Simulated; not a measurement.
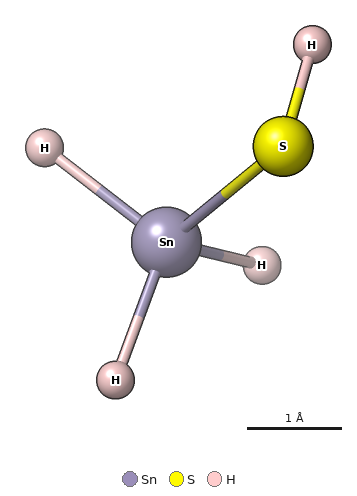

The structure as given in the input (ball-and-stick view, seen at an oblique angle). Sticks mark near contacts.

## SnH4S: single-point calculation

SnH4S, computed with RKS BHLYP-D4/def2-TZVPP.

The geometry comes from this level: PBE0-D4/def2-TZVP.

Log
```
Functional definition: BHLYP
  name "BHLYP"
  cite "Becke, J. Chem. Phys. 98, 1372 (1993) doi:10.1063/1.464304"
  cite "Becke, Phys. Rev. A 38, 3098 (1988) doi:10.1103/PhysRevA.38.3098"
  cite "Lee, Yang & Parr, Phys. Rev. B 37, 785 (1988) doi:10.1103/PhysRevB.37.785"
  parameter a = 0.5
  exchange = (1 - a)*b88_x + a*exact_x
  correlation = lyp_c
1055 factors; their error is unknown
mean field evaluation 1: about -16729.7319 eV, gradient 1.5e1 eV
mean field evaluation 2: about -16729.9921 eV, gradient 1.2e1 eV
mean field evaluation 4: about -16730.3282 eV, gradient 3.6e-1 eV
mean field evaluation 8: about -16730.5014 eV, gradient 3.4e-2 eV
mean field -16730.50143474 eV, -614.8345873855 hartree, gradient 7.4e-5 eV, S^2 0.000000; 0 other end points of the search recorded, 0 dependent functions left out
reference -16730.50160475 eV, -614.8345936334 hartree; 21, 21 occupied and 127, 127 virtual orbitals, 1055 factors
Total energy: -16730.65872516 eV, -614.8403677019 hartree
```

This output came from the following input.

Input file
```yaml
crystal:
  periodic: [false, false, false]
  atoms:
    - {symbol: Sn, position_ang: [-1.078938, -0.872712, 0.454104]}
    - {symbol: S, position_ang: [0.901499, -0.118179, 1.591680]}
    - {symbol: H, position_ang: [-0.504611, -1.853616, -0.811257]}
    - {symbol: H, position_ang: [-2.053094, -1.760261, 1.536816]}
    - {symbol: H, position_ang: [-1.939116, 0.473676, -0.142769]}
    - {symbol: H, position_ang: [0.218948, 0.602149, 2.496899]}
basis:
  gaussian: {orbitals: def2-TZVPP}
hamiltonian: {xc: {name: BHLYP}, dispersion: d4}
```

Run as:
```bash
dft run in.yaml --threads 8 --pin off --events-out ev --progress --plain --max-ram 19148MiB
```

Summary

- outcome: converged
- total energy: −16730.6587 eV
- mean-field energy: −16730.5016 eV
- dispersion energy: −0.1571 eV
- SCF solution under orbital rotations: stable
- hardware: 8 threads of Arm Neoverse V2, 23 GiB of memory available, shared host
- wall time: 0.6 s (CPU time 3.6 s)
- peak memory: 0.47 GiB
